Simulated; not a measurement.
# V_Br in LiBr (Fm-3m), charge 0

Wanted: the geometry of V_Br at charge 0 in LiBr (Fm-3m), and the states that it brings. We take a cell of 32 host atoms with 1 Br taken out.

Calculated with an electronic-structure code; plane-wave PAW DFT, PBE; relaxation and single points of a defect supercell.

## (1) Set-up

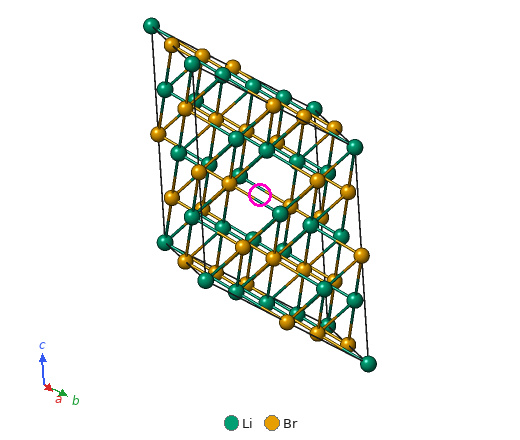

Start, viewed slightly off an axis; lithium teal, bromine orange. A ring marks the centre wherever it is empty. Some periodic images of atoms are drawn too.

The cell holds 31 atoms: 16 Li and 15 Br. Its edges and angles: a = 9.542 Å, b = 9.542 Å, c = 9.542 Å, α = 109.5°, β = 109.5°, γ = 109.5°. It derives from LiBr (space group Fm-3m). Nearest the centre at fractional (0.500, 0.500, 0.500): Li6 at 2.75 Å, Li7 at 2.75 Å, Li12 at 2.75 Å, Li10 at 2.75 Å, Li16 at 2.75 Å, Li15 at 2.75 Å, Br29 at 3.90 Å, Br18 at 3.90 Å.

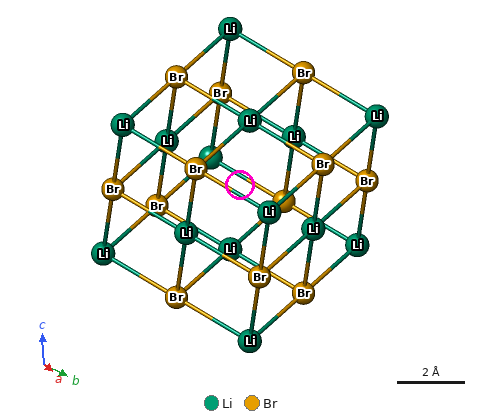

The atoms within 5 Å of the centre. A ring marks the centre wherever it is empty.

Screening for the image-charge correction: ε∞ = 3.56, ε0 = 12.63, from a response run on this crystal (DFPT, PBEsol) at that run's own cell.

The cell's shortest repeat is 9.5 Å.

The run is spin-polarised, with the moment locked to 1 μB.

## (2) Relaxation, PBE

Each atom starts 0.05 Å or so off its site in a random direction: a symmetric start keeps its symmetry, and would miss off-centre moves and Jahn–Teller distortions. Forces are taken at the zone centre alone. The electron count is odd, so at least one spin is unpaired; this run locks the moment at 1 μB.

q0_M1.relax_smeared/input.yaml

```yaml
crystal:
  lattice:
    - [-5.50888044, 5.50888044, 5.50888044]
    - [5.50888044, -5.50888044, 5.50888044]
    - [5.50888044, 5.50888044, -5.50888044]
  atoms:
    - { symbol: Li, position: [0.0, 0.0, 0.0] }
    - { symbol: Li, position: [0.0, 0.25, 0.75] }
    - { symbol: Li, position: [0.0, 0.5, 0.5] }
    - { symbol: Li, position: [0.0, 0.75, 0.25] }
    - { symbol: Li, position: [0.25, 0.0, 0.75] }
    - { symbol: Li, position: [0.25, 0.25, 0.5] }
    - { symbol: Li, position: [0.25, 0.5, 0.25] }
    - { symbol: Li, position: [0.25, 0.75, 0.0] }
    - { symbol: Li, position: [0.5, 0.0, 0.5] }
    - { symbol: Li, position: [0.5, 0.25, 0.25] }
    - { symbol: Li, position: [0.5, 0.5, 0.0] }
    - { symbol: Li, position: [0.5, 0.75, 0.75] }
    - { symbol: Li, position: [0.75, 0.0, 0.25] }
    - { symbol: Li, position: [0.75, 0.25, 0.0] }
    - { symbol: Li, position: [0.75, 0.5, 0.75] }
    - { symbol: Li, position: [0.75, 0.75, 0.5] }
    - { symbol: Br, position: [0.0, 0.0, 0.5] }
    - { symbol: Br, position: [0.0, 0.25, 0.25] }
    - { symbol: Br, position: [0.0, 0.5, 0.0] }
    - { symbol: Br, position: [0.0, 0.75, 0.75] }
    - { symbol: Br, position: [0.25, 0.0, 0.25] }
    - { symbol: Br, position: [0.25, 0.25, 0.0] }
    - { symbol: Br, position: [0.25, 0.5, 0.75] }
    - { symbol: Br, position: [0.25, 0.75, 0.5] }
    - { symbol: Br, position: [0.5, 0.0, 0.0] }
    - { symbol: Br, position: [0.5, 0.25, 0.75] }
    - { symbol: Br, position: [0.5, 0.5, 0.5] }
    - { symbol: Br, position: [0.5, 0.75, 0.25] }
    - { symbol: Br, position: [0.75, 0.0, 0.75] }
    - { symbol: Br, position: [0.75, 0.25, 0.5] }
    - { symbol: Br, position: [0.75, 0.5, 0.25] }
    - { symbol: Br, position: [0.75, 0.75, 0.0] }
  supercell: [1, 1, 1]
  defects: [{ vacancy: 26 }]
basis:
  ecutwfc: 420
  xc_grid: 2
hamiltonian:
  xc: pbe
kpoints:
  mp_grid: { grid: [1, 1, 1] }
magnetization:
  spin_polarized: true
  initial_magnetization: 1
  spin_locking: { lock_magnetization: hard }
scf:
  occupations: { method: fermi_dirac, width: 0.01 }
  max_iter: 100
output:
  forces: true
  charged_corrections: { epsilon: 3.56, static_epsilon: 12.63 }
relax:
  f_tol: 0.01
  max_steps: 80
  random_displacement: { amplitude: 0.05, seed: 7 }
checkpoint:
  write: "../q0_M1.relax_smeared.run"
  compress: false
  write_wavefunctions: true
  write_every: 100000
```

Started as:

```
$ dft run input.yaml --threads 4 --pin off --max-ram 7536MiB --backend cpu --events-out ev --progress --plain --runs-dir out
```

Numbers of over 12 decimals in the logs are rounded to 6 here.

Log:

```text
[... repeated set-up lines and file paths are left out, and long positions are rounded to six places ...]
Engine: dft, x86_64-unknown-linux-gnu
Pseudopotentials: kind: paw
Pseudopotential: Li, paw, valence charge 3, recommended cutoff 420 eV (normal), Li.paw
Pseudopotential: Br, paw, valence charge 7, recommended cutoff 420 eV (normal), Br.paw
Functional definition: PBE
  parameter kappa = 0.804
  parameter beta = 0.066725
  exchange = pbe_x(kappa = kappa, mu = beta*pi^2/3)
  correlation = pbe_c(beta = beta)
Crystal: 31 atoms, lattice volume = 668.729 Å³
Basis set: ecut = 420 eV, 13067 PW (Γ), exchange–correlation on 128×128×128 points (8 copies of the dense FFT grid, shifted against one another)
Bands: 108, of which v1, the nominal top of the filled ones, is band 77 counted from 1 (76 counted from 0)
Symmetry: 1 space group operations
k-points: 1
Non-local potential: Li, projectors of the file, l = 0: 3, l = 1: 2, l = 2: 1
Non-local potential: Br, projectors of the file, l = 0: 2, l = 1: 2, l = 2: 2
PAW form: soft (Blöchl's): semilocal exchange-correlation on the pseudo side does not see the compensation charge
PAW one-centre angular grid: Li, 110 points (default); XC on 64 Gauss nodes
PAW one-centre angular grid: Br, 110 points (default); XC on 64 Gauss nodes
Initial density: superposition of atomic densities (chi_scale 0.1, normalization cell, long waves kept (reshape's long-wave potential 0.12 eV rms))
Starting moments: Σ|m| = 1 μB on 31 of 31 sites
Initial wavefunctions: pseudopotential atomic-orbital guess
Functional: x = pbe(κ = 0.804, μ = 0.219515), c = pbe(β = 0.066725)
iter 1 solved again at ethr=1.89e-3 eV; its pass at ethr=3.10e-3 eV (dr2=2.90e0 eV) is discarded
SCF iter   1: F=—  HF=-45068.290460 eV  |F-HF|=—  |Δ(HF+E_count)|=         —  Δρ=1.33e-2 (↑9.56e-3 ↓1.33e-2)  dr2=2.91e0  dr2_m=5.13e-2  M=1.000 μB ∫|m|=1.002 μB  β_m=0.30  ethr=1.89e-3  ⟨swp⟩=12.5  Hψ=2225  notcnv=0  defer=5
preconditioner: auto → Resta (q_TF=auto, 2.134 Å⁻¹)  ε∞=3.7  [insulator: Δε(μ)=1.940 eV  Ē_g=8.318 eV  σ=0.010 eV  W_gap=1.00  n_scr=86 (ndim 8)  ℏωp=13.7 eV  f_vac=0.000  D(μ)=0.00/eV (n_scr^D=0)  ε∞_Penn≈3.7]
spin=Collinear: Resta preconditioning applied to the charge; magnetization (m = ρ↑ − ρ↓) channel mixes plain (no charge-response kernel on spin).
SCF iter   2: F=—  HF=-45068.098891 eV  |F-HF|=—  |Δ(HF+E_count)|=   1.92e-1  Δρ=9.69e-3 (↑7.04e-3 ↓9.69e-3)  dr2=1.58e0  dr2_m=2.74e-2  M=1.000 μB ∫|m|=1.007 μB  β_m=0.65  ethr=1.89e-3  ⟨swp⟩=2.0  Hψ=266  notcnv=0  defer=26
SCF iter   3: F=—  HF=-45067.891658 eV  |F-HF|=—  |Δ(HF+E_count)|=   2.07e-1  Δρ=9.43e-4 (↑9.38e-4 ↓9.43e-4)  dr2=3.65e-2  dr2_m=2.67e-5  M=1.000 μB ∫|m|=1.037 μB  β_m=0.82  ethr=1.03e-3  ⟨swp⟩=2.5  Hψ=282  notcnv=0  defer=46
SCF iter   4: F=—  HF=-45067.914050 eV  |F-HF|=—  |Δ(HF+E_count)|=   2.24e-2  Δρ=1.81e-4 (↑1.67e-4 ↓1.81e-4)  dr2=1.23e-3  dr2_m=4.57e-6  M=1.000 μB ∫|m|=1.035 μB  β_m=0.91  ethr=2.39e-5  ⟨swp⟩=4.0  Hψ=287  notcnv=0  defer=48
SCF iter   5: F=—  HF=-45067.916326 eV  |F-HF|=—  |Δ(HF+E_count)|=   2.28e-3  Δρ=4.95e-5 (↑4.34e-5 ↓4.95e-5)  dr2=8.09e-5  dr2_m=5.54e-7  M=1.000 μB ∫|m|=1.035 μB  β_m=0.96  ethr=8.02e-7  ⟨swp⟩=2.5  Hψ=324  notcnv=0  defer=48
SCF iter   6: F=—  HF=-45067.916162 eV  |F-HF|=—  |Δ(HF+E_count)|=   1.64e-4  Δρ=7.66e-6 (↑7.66e-6 ↓7.65e-6)  dr2=1.60e-6  dr2_m=3.78e-8  M=1.000 μB ∫|m|=1.036 μB  β_m=0.98  ethr=1.63e-9  ⟨swp⟩=3.5  Hψ=828  notcnv=0
SCF iter   7: F=-45067.916157 eV  HF=-45067.916157 eV  |F-HF|=2.28e-8  |Δ(HF+E_count)|=   5.37e-6  Δρ=1.81e-6 (↑1.81e-6 ↓1.69e-6)  dr2=1.33e-7  dr2_m=3.09e-10  M=1.000 μB ∫|m|=1.036 μB  ethr=1.05e-9  ⟨swp⟩=4.0  Hψ=526  notcnv=0
SCF 1 converged in 7 iterations: F = -45067.916157 eV  dr2 = 1.33e-7
  greatest PAW one-centre occupation: 1.000 electrons in one spin orbital (limit 2), on the Li atom at site 12 (counted from 0), in its partial waves of l = 0
relax step   1: F+E_penalty+E_count = -45067.91615668 eV  Δ(F+E_penalty+E_count) = +0.000e0 eV  max|allowed force component| = 1.501e-1 eV/Å  Δτ_max = 0.0000 Å  (7 SCF iters, dr2 threshold 2.50e-6 eV, accepted)
[... the SCF cycles and remarks between the steps are left out from here to the last step ...]
relax step   2: F+E_penalty+E_count = -45067.79936343 eV  Δ(F+E_penalty+E_count) = +1.168e-1 eV  max|allowed force component| = 3.179e-1 eV/Å  Δτ_max = 0.1921 Å  (7 SCF iters, dr2 threshold 1.41e-6 eV, rejected (line search))
SCF iter   1: F=—  HF=-45067.971773 eV  |F-HF|=—  |Δ(HF+E_count)|=         —  Δρ=3.08e-3 (↑2.21e-3 ↓3.08e-3)  dr2=1.15e-1  dr2_m=1.82e-3  M=1.000 μB ∫|m|=1.052 μB  β_m=0.30  ethr=5.13e-4  ⟨swp⟩=6.5  Hψ=738  notcnv=0  defer=41
SCF iter   2: F=—  HF=-45067.981803 eV  |F-HF|=—  |Δ(HF+E_count)|=   1.00e-2  Δρ=2.22e-3 (↑1.57e-3 ↓2.22e-3)  dr2=5.70e-2  dr2_m=9.98e-4  M=1.000 μB ∫|m|=1.048 μB  β_m=0.65  ethr=7.52e-5  ⟨swp⟩=2.0  Hψ=308  notcnv=0  defer=48
SCF iter   3: F=—  HF=-45067.998556 eV  |F-HF|=—  |Δ(HF+E_count)|=   1.68e-2  Δρ=1.89e-4 (↑1.52e-4 ↓1.89e-4)  dr2=8.42e-4  dr2_m=7.29e-6  M=1.000 μB ∫|m|=1.040 μB  β_m=0.73  ethr=3.72e-5  ⟨swp⟩=2.5  Hψ=299  notcnv=0  defer=48
SCF iter   4: F=—  HF=-45067.998346 eV  |F-HF|=—  |Δ(HF+E_count)|=   2.10e-4  Δρ=4.74e-5 (↑4.09e-5 ↓4.74e-5)  dr2=5.39e-5  dr2_m=4.87e-7  M=1.000 μB ∫|m|=1.039 μB  β_m=0.85  ethr=5.50e-7  ⟨swp⟩=2.5  Hψ=271  notcnv=0  defer=48
SCF iter   5: F=—  HF=-45067.998778 eV  |F-HF|=—  |Δ(HF+E_count)|=   4.32e-4  Δρ=1.07e-5 (↑9.56e-6 ↓1.07e-5)  dr2=3.39e-6  dr2_m=2.25e-8  M=1.000 μB ∫|m|=1.039 μB  β_m=0.92  ethr=3.52e-8  ⟨swp⟩=2.5  Hψ=292  notcnv=0  defer=48
SCF iter   6: F=—  HF=-45067.998779 eV  |F-HF|=—  |Δ(HF+E_count)|=   1.23e-6  Δρ=1.84e-6 (↑1.77e-6 ↓1.84e-6)  dr2=1.33e-7  dr2_m=8.08e-10  M=1.000 μB ∫|m|=1.039 μB  β_m=0.96  ethr=2.22e-9  ⟨swp⟩=2.0  Hψ=280  notcnv=0  defer=48
SCF iter   7: F=-45067.998779 eV  HF=-45067.998779 eV  |F-HF|=1.26e-9  |Δ(HF+E_count)|=   1.53e-8  Δρ=3.16e-7 (↑3.16e-7 ↓3.12e-7)  dr2=3.69e-9  dr2_m=9.07e-11  M=1.000 μB ∫|m|=1.039 μB  ethr=6.54e-11  ⟨swp⟩=4.0  Hψ=598  notcnv=0
SCF 3 converged in 7 iterations: F = -45067.998779 eV  dr2 = 3.69e-9
relax step   3: F+E_penalty+E_count = -45067.99877883 eV  Δ(F+E_penalty+E_count) = -8.262e-2 eV  max|allowed force component| = 7.328e-3 eV/Å  Δτ_max = 0.0804 Å  (7 SCF iters, accepted)
NSCF: frozen V_eff on 1 k-points
the band table was solved once a step of the walk had ended and its energy, with any forces and stress, was formed, with the checks that follow a solve (1354 applications of the Hamiltonian). They found nothing against the state; [...]
SCF converged after 7 iterations
Stability checked in part: among states of this total moment the steps that led to this state did not find it unstable. No probe was made; neither looks for a lower state of another moment (fixed_total_moment; see scf.lower_state_search)
Magnetization: 1.0000 μB (77.0000 up, 76.0000 down)
Absolute magnetization: 1.0416 μB (∫|ρ↑−ρ↓|, with the PAW one-centre terms)
Spin contamination: 0.0010 ħ² per cell (⟨S²⟩ above its minimum at these occupations)
Per-site moments (μB) at R_I (Å): [(0.000388974, 1.135160), (0.0072473, 1.135763), (0.000388217, 1.133517), [... 28 left out ...]
Free energy (F): -45067.998779 eV
Harris-Foulkes:  -45067.998779 eV  (|F-HF|=1.26e-9)
Internal energy: -45067.998779 eV  (E = F + TS)
E sigma→0 (E₀):  -45067.998779 eV
Fermi energy:    5.510744 (↑ 6.083715, ↓ 3.727774) eV
--- Per-component energies (eV) ---
  E_band       = -1675.399272
  E_kinetic    = 2354.502283
  E_local      = -5154.031544  (includes V_loc(G=0)·N_el)
  E_nonlocal   = 523.526720
  E_hartree    = 1382.501889
  E_xc         = -4148.418231
  E_vxc        = -1786.567277  (∫ρ·V_xc dr)
  E_paw        = -34035.379129  (= ΣΔE_a)
  E_vpaw       = -377.834055  (= ΣTr[D̂ρ^β])
  E_aug_tail   = 0.000021  (compensation charges beyond the density's cutoff)
  E_ewald      = -5990.700787
  E_smearing   = -0.000000  (= −TS)
  E_closure    = 0.000000  (closes the sum)
  Σ components = -45067.998779   (vs F -45067.998779, Δ=0.00e0)
--- Forces (eV/Å), atoms counted from 1 ---
  atom   1  Li    -0.00012428     0.00303361     0.00263698
  atom   2  Li    -0.00140116    -0.00119248     0.00116591
  atom   3  Li    -0.00140120     0.00053704     0.00358579
  atom   4  Li     0.00444010     0.00109446    -0.00119781
  atom   5  Li     0.00184916    -0.00019061     0.00257237
  atom   6  Li    -0.00174024    -0.00131403     0.00046596
  atom   7  Li     0.00293084    -0.00101785    -0.00008169
  atom   8  Li    -0.00123324     0.00208295    -0.00139759
  atom   9  Li     0.00166667    -0.00167189    -0.00513532
  atom  10  Li     0.00732806    -0.00116226    -0.00023875
  atom  11  Li    -0.00095379    -0.00121623    -0.00216459
  atom  12  Li    -0.00042030     0.00212989     0.00044406
  atom  13  Li     0.00631285    -0.00183546     0.00022958
  atom  14  Li     0.00177877     0.00004784    -0.00572770
  atom  15  Li    -0.00239841    -0.00084263    -0.00090576
  atom  16  Li     0.00031393    -0.00145424     0.00042975
  atom  17  Br    -0.00159083     0.00139906    -0.00467037
  atom  18  Br     0.00114108     0.00446635    -0.00008414
  atom  19  Br    -0.00336266    -0.00079442     0.00060530
  atom  20  Br     0.00214505     0.00022520     0.00385004
  atom  21  Br     0.00052634     0.00183356     0.00308873
  atom  22  Br    -0.00218646     0.00050864     0.00158622
  atom  23  Br    -0.00431178    -0.00180771    -0.00304946
  atom  24  Br    -0.00193024    -0.00005258     0.00501774
  atom  25  Br    -0.00126396     0.00355775     0.00030381
  atom  26  Br     0.00010658    -0.00245111     0.00389223
  atom  27  Br    -0.00336739    -0.00219915    -0.00162026
  atom  28  Br    -0.00111047     0.00215615    -0.00171470
  atom  29  Br    -0.00208793     0.00204841    -0.00222046
  atom  30  Br    -0.00265921    -0.00255879    -0.00029020
  atom  31  Br     0.00300462    -0.00335532     0.00062965
  max |Σ_I F_I| component: 5.32e-6 eV/Å
--- Band table (eV) ---
  k-point 0 ↑: bands = ["-42.8234", "-42.8224", "-42.8217", "-42.8215", [... 100 left out ...] "10.4098", "10.4107", "10.4133", "10.4143"]
  k-point 0 ↓: bands = ["-42.8155", "-42.8145", "-42.8138", "-42.8136", [... 100 left out ...] "10.4266", "10.4276", "10.4283", "10.4297"]
--- Relaxed structure (3 steps of the walk, 2 accepted, 0 SCFs on fresh bases) ---
  F+E_penalty+E_count = -45067.99877883 eV   max|allowed force component| = 7.328e-3 eV/Å
  atoms:
    - { symbol: Li, position: [-0.002111, -0.000226, -0.000141] }
    - { symbol: Li, position: [-0.001100, 0.250017, 0.750406] }
    - { symbol: Li, position: [-0.002064, 0.499567, 0.500135] }
    - { symbol: Li, position: [-0.001030, 0.749625, 0.249677] }
    - { symbol: Li, position: [0.248200, -0.000867, 0.749586] }
    - { symbol: Li, position: [0.246192, 0.247689, 0.500613] }
    - { symbol: Li, position: [0.246400, 0.499543, 0.247679] }
    - { symbol: Li, position: [0.248735, 0.750604, 0.000242] }
    - { symbol: Li, position: [0.499212, 0.000391, 0.500034] }
    - { symbol: Li, position: [0.498663, 0.245854, 0.246101] }
    - { symbol: Li, position: [0.498825, 0.500099, 0.000525] }
    - { symbol: Li, position: [0.497928, 0.752147, 0.751982] }
    - { symbol: Li, position: [0.748969, -0.000972, 0.249522] }
    - { symbol: Li, position: [0.749375, 0.250620, -7.130887898143534e-5] }
    - { symbol: Li, position: [0.751132, 0.499834, 0.752869] }
    - { symbol: Li, position: [0.751459, 0.752719, 0.500164] }
    - { symbol: Br, position: [-0.001104, 0.000380, 0.500235] }
    - { symbol: Br, position: [0.001840, 0.251556, 0.251677] }
    - { symbol: Br, position: [-0.001223, 0.500116, 0.000368] }
    - { symbol: Br, position: [-0.005611, 0.747880, 0.748149] }
    - { symbol: Br, position: [0.250221, 0.003458, 0.251846] }
    - { symbol: Br, position: [0.250335, 0.251772, 0.003986] }
    - { symbol: Br, position: [0.250586, 0.500327, 0.748773] }
    - { symbol: Br, position: [0.250025, 0.747752, 0.500097] }
    - { symbol: Br, position: [0.498356, -0.000240, -0.000204] }
    - { symbol: Br, position: [0.498554, 0.251621, 0.748451] }
    - { symbol: Br, position: [0.498932, 0.748481, 0.252436] }
    - { symbol: Br, position: [0.746699, -0.003535, 0.748222] }
    - { symbol: Br, position: [0.746652, 0.252019, 0.500092] }
    - { symbol: Br, position: [0.746719, 0.500110, 0.252164] }
    - { symbol: Br, position: [0.746711, 0.747822, -0.003653] }
```

It took 5.2 s on 4 threads of Intel Xeon 6975P-C (Granite Rapids), shared host; peak memory 0.86 GiB.

Relaxation path:

| step | energy less that of the first step (eV) | largest force component (eV/Å) |
| --- | --- | --- |
| 1 | 0.0000 | 0.1501 |
| 2 | 0.1168 | 0.3179 |
| 3 | -0.0826 | 0.0073 |

Relaxation step 2 was tried and not accepted.

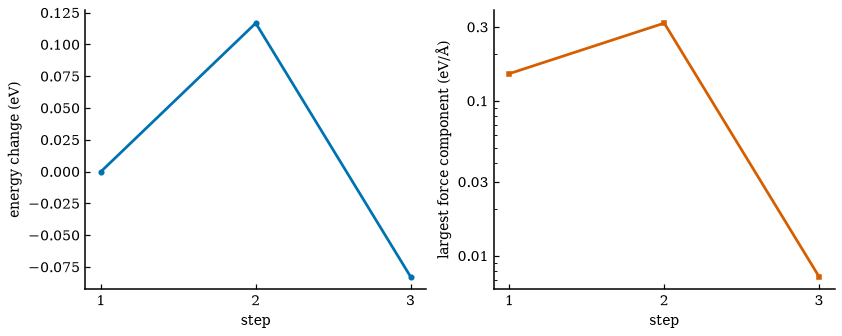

Energy and largest force along the relaxation.

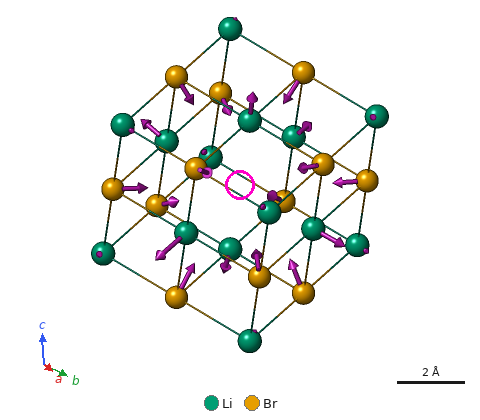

Displacements in the relaxation from the typed sites near the centre, exaggerated, the mean shift taken out; the longest in the cell stands for 0.04 Å. A ring marks the centre wherever it is empty.

The atoms that moved most (Å, from the sites as typed, ahead of the random displacement, the mean shift of all atoms taken out):

| atom | dx | dy | dz | length |
| --- | --- | --- | --- | --- |
| Li10 | -0.044 | 0.001 | 0.000 | 0.044 |
| Br20 | 0.002 | -0.023 | -0.024 | 0.033 |
| Br29 | 0.023 | -0.022 | 0.001 | 0.032 |
| Br30 | 0.023 | 0.000 | -0.021 | 0.031 |
| Li16 | 0.000 | 0.001 | 0.031 | 0.031 |
| Br22 | 0.022 | 0.021 | -0.002 | 0.031 |
| Li15 | 0.001 | 0.030 | -0.002 | 0.030 |
| Br27 | 0.004 | 0.023 | -0.019 | 0.030 |

Final coordinates:

```xyz
31
Lattice="-5.5089 5.5089 5.5089 5.5089 -5.5089 5.5089 5.5089 5.5089 -5.5089" Properties=species:S:1:pos:R:3 pbc="T T T"
Li    0.0096   -0.0112   -0.0121
Li    5.5173    2.7505   -2.7626
Li    5.5186   -0.0082   -0.0145
Li    5.5107   -2.7598    2.7485
Li    2.7573    5.5015   -2.7669
Li    2.7661    2.7496   -0.0371
Li    2.7590   -0.0301    2.7449
Li    2.7661   -2.7634    5.5039
Li    0.0067    5.5026   -0.0024
Li   -0.0370    2.7484    2.7457
Li    0.0099   -0.0041    5.5001
Li    5.5430    2.7421    2.7439
Li   -2.7567    5.5059    2.7460
Li   -2.7480    2.7472    5.5092
Li    2.7631    5.5318    2.7440
Li    2.7623    2.7484    5.5310
Br    2.7639    2.7476   -2.7597
Br    2.7621    0.0108    0.0095
Br    2.7638   -2.7598    2.7463
Br    8.2724   -0.0294   -0.0324
Br    0.0280    2.7468    0.0101
Br    0.0299    0.0140    2.7441
Br    5.5007    2.7491    0.0118
Br    5.4969    0.0131    2.7417
Br   -2.7478    2.7456    2.7452
Br    2.7628    5.4835    0.0095
Br    2.7654    0.0159    5.4812
Br   -0.0111    8.2548   -0.0279
Br    0.0301    5.4798    2.7466
Br    0.0306    2.7477    5.4795
Br   -0.0140   -0.0262    8.2533
```

The largest force component ends at 0.0073 eV/Å, within the tolerance of 0.01 eV/Å. The energy fell by 0.08 eV, counted from the randomly displaced start.

Neighbours of the ideal centre at the end:

| atom | distance (Å) |
| --- | --- |
| Li16 | 2.777 |
| Li15 | 2.777 |
| Li7 | 2.785 |
| Li12 | 2.789 |
| Li10 | 2.791 |
| Li6 | 2.792 |
| Br20 | 3.852 |
| Br30 | 3.853 |
| Br29 | 3.854 |
| Br22 | 3.864 |
| Br27 | 3.865 |
| Br31 | 3.867 |
| Br28 | 3.868 |
| Br21 | 3.868 |
| Br26 | 3.871 |
| Br24 | 3.878 |

[end of part 1 of 2]

[Logs are printed without paths, hosts, clocks, repeated set-up lines and the standing remarks that a program may print on its own settings, such as how far it seeks lower states.]

[Hosts, paths, dates, database ids (printed as entryN), source tags and the programs' standing remarks are cut or masked in the printed files.]

[A defect's name tells the site on which it was built; relaxed atoms can leave that site.]

[For some hosts the program warned that the k-mesh of the response run may be too coarse for force constants and the static dielectric constant; such warnings are not shown here.]
